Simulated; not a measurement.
# BeS: vibrational heat capacity

BeS, cubic, space group F4̄3m (No. 216), a = 4.796 Å. The phonons behind the curve were computed with LDA by density-functional perturbation theory on 3 × 3 × 3 wavevectors (a plane-wave cutoff of 420 eV and 9 × 9 × 9 k-points), at the computed lattice constants.

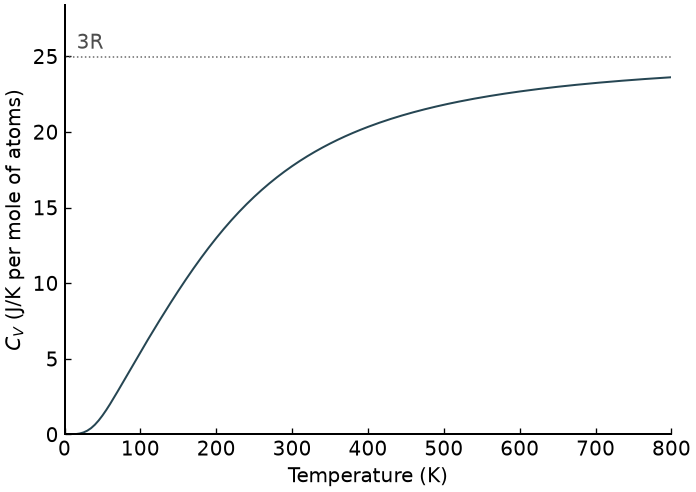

At 300 K the heat capacity is 17.7 J/K per mole of atoms, 71 % of the classical 3R = 24.9. Half of 3R is reached at 192 K and 90 % at 569 K. The highest phonon frequency is 680 cm⁻¹, which corresponds to 979 K: far below that temperature the stiffest modes are hardly excited. All of this is harmonic, at constant volume.

Measured cost: 12 s on 2 threads of AMD EPYC 9R45 (Zen 5), shared host (DFPT phonons, LDA, BeS, 2 atoms, k-mesh 9×9×9, cutoff 420 eV, q-mesh 3×3×3).
